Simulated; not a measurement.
**MgSc$_{3}$: densities and their changes**

Space group P-6m2; the calculation finds a residual pressure of about −5 GPa at this fixed cell; spin-polarised. The cell comes from a database of computed structures, not from a measurement.

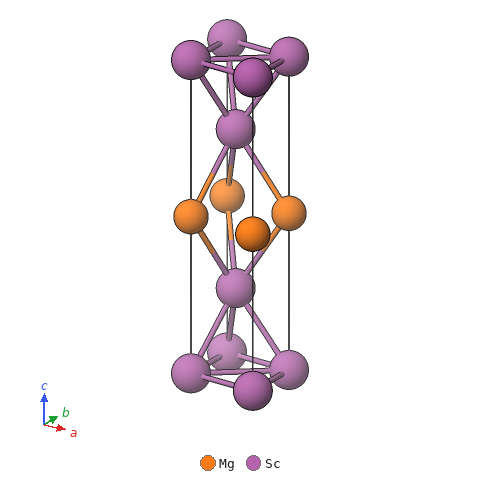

The conventional cell.

The calculation's input:

```
crystal:
  lattice:
    - [3.2807328068, 0.0, 0.0]
    - [-1.6403664034, 2.8411979537, 0.0]
    - [0.0, 0.0, 10.64512152]
  atoms:
    - { symbol: Mg, position: [0.0, 0.0, 0.5] }
    - { symbol: Sc, position: [0.33333333, 0.66666667, 0.75368042], spin: 1.0 }
    - { symbol: Sc, position: [0.0, 0.0, 0.0], spin: 1.0 }
    - { symbol: Sc, position: [0.33333333, 0.66666667, 0.24631958], spin: 1.0 }
magnetization:
  spin_polarized: true
basis:
  ecutwfc: 420
  fft_grid_basis: typed
kpoints:
  mp_grid: { grid: [12, 12, 4] }
hamiltonian:
  xc: lda
scf:
  occupations: { method: gaussian, width: 0.05 }
output:
  forces: true
  stress: true
  eigenvalues: true
  bader: true
  write_density: true
  volumetric_format: npy
  populations: true
  elf: true
```

Command:

```sh
dft run input.yaml --threads 2 --pin off --max-ram 4096MiB --backend cpu --events-out ev --progress --plain --runs-dir out
```

The picture shows the conventional cell (a = 3.28 Å, b = 3.28 Å, c = 10.65 Å, α = 90.00°, β = 90.00°, γ = 120.00°).

All numbers below come from DFT LDA, scalar-relativistic, plane waves, PAW.

Core electrons are frozen (PAW), so the maps are meaningful between the atoms, not at the nuclei.

Part 1: Bonding charge

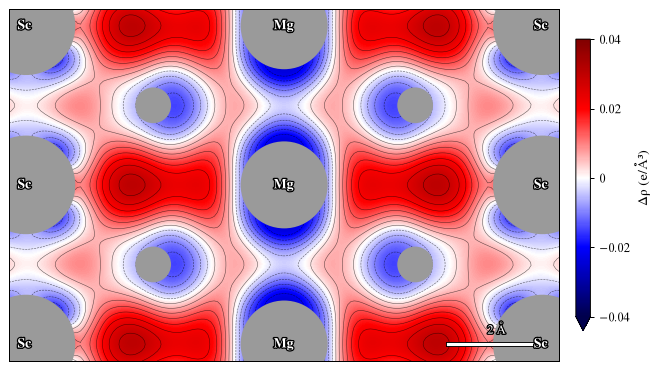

Density of the crystal less the sum of free-atom densities: a map on the (11̄0) plane of the conventional cell, with grey discs over the atomic cores. Cores are masked to 0.9 Å (Mg) and 1.0 Å (Sc).

Q: What does the deformation density say about the bonding?

A: Sc–Sc (3.23 Å): Δρ is about zero at the midpoint. Mg–Mg (3.28 Å): Δρ is about zero at the midpoint. Mg–Sc (3.30 Å): Δρ is +0.006 e/Å³ at the midpoint (this contact isn't in the plane drawn). Over the whole cell, outside the masked cores, the largest gain, 0.03 e/Å³, lies 1.9 Å from a scandium nucleus, and the largest loss lies at the edge of the masked core of Mg. The rearranged charge, half the integral of |Δρ|, is about 0.12 e an atom.

Part 2: One group of states

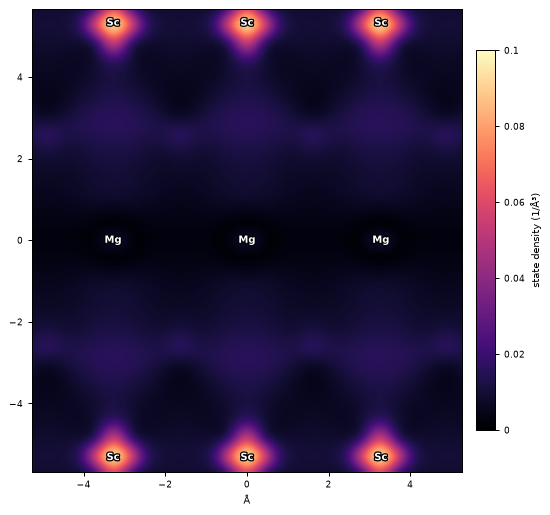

*Density of the Kohn–Sham states from −0.25 to +0.25 eV about the Fermi level (the states at the Fermi level), scaled to one electron a cell: a map on the (010) plane of the conventional cell.*

Q: What is the character of these states?

A: Projected on a minimal set of atomic orbitals (Löwdin), they are Sc 3d (95 %). In space (atomic cells sized by Bader volumes) the density divides as Sc about 90 % and Mg about 10 %.

Part 3: Taking out a sublattice

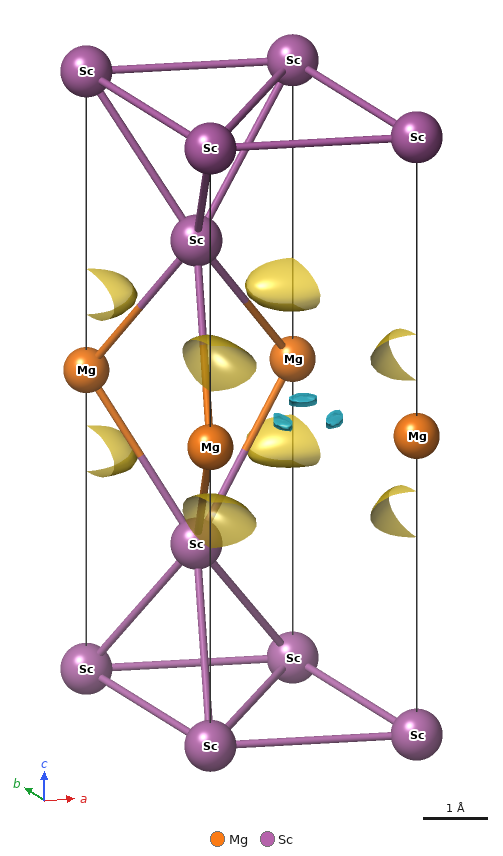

Density of the crystal less the densities of its Mg sublattice and of the rest (Sc), each computed alone with the atoms in place (the rest without spin, the Mg sublattice without): yellow surfaces at +0.03 and cyan ones at −0.03 e/Å³, in the conventional cell seen at an oblique angle (the regions close to the nuclei are left out). Cores are masked to 0.9 Å (Mg) and 1.0 Å (Sc).

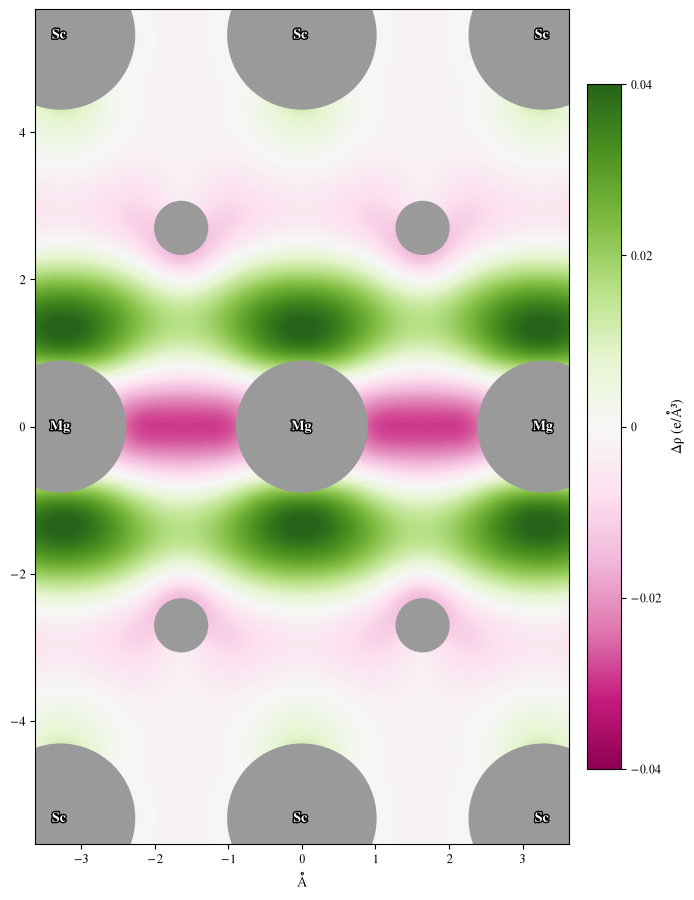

The same field as a map on the (100) plane of the conventional cell, with grey discs over the atomic cores.

Q: What does the difference density show?

A: Over the whole cell, outside the masked cores, the largest gain, 0.04 e/Å³, lies 1.3 Å from a magnesium nucleus, and the largest loss, 0.03 e/Å³, lies 1.4 Å from a magnesium nucleus.
About 0.5 e is rearranged for each Mg atom.

Q: How much energy binds the Mg sublattice to the rest, with both frozen?

A: E(crystal) − E(Mg sublattice) − E(rest) is −2.1 eV for each Mg atom (negative: bound). The references are the frozen sublattices, not the elements, so this isn't a formation energy. A moment in a sublattice run without spin would make it less negative.

Part 4: Moving an atom

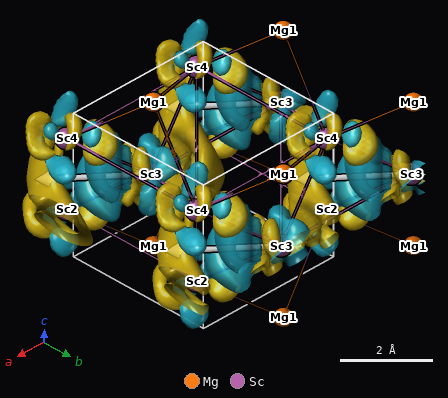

Sc3 was moved by 0.05 Å roughly along [1 −1 0] in the axes of the cell drawn (arrow, not to scale). Change of the density less the rigid motion of the neutral atom's own density: yellow surfaces at +0.001 and cyan ones at −0.001 e/Å³, in the cell of the calculation (origin moved) seen along [111].

Q: Describe the electronic response.

A: About 0.02 e is rearranged in the cell. Outside the cores the largest gain lies at the edge of the masked core of Sc, and the largest loss lies there too, on other sides.

Q: What restoring force does the calculation give for this move?

A: The force on it changes by 0.08 eV/Å along the move, against it: a stiffness of about 1.7 eV/Å² for this sublattice shift.

Run times: 5 timed runs behind this took 2.6 s to 2 min of wall time each (median 33 s), on 2 threads of Arm Neoverse V1. The hosts were shared, so the times are rough. The program was a development build.
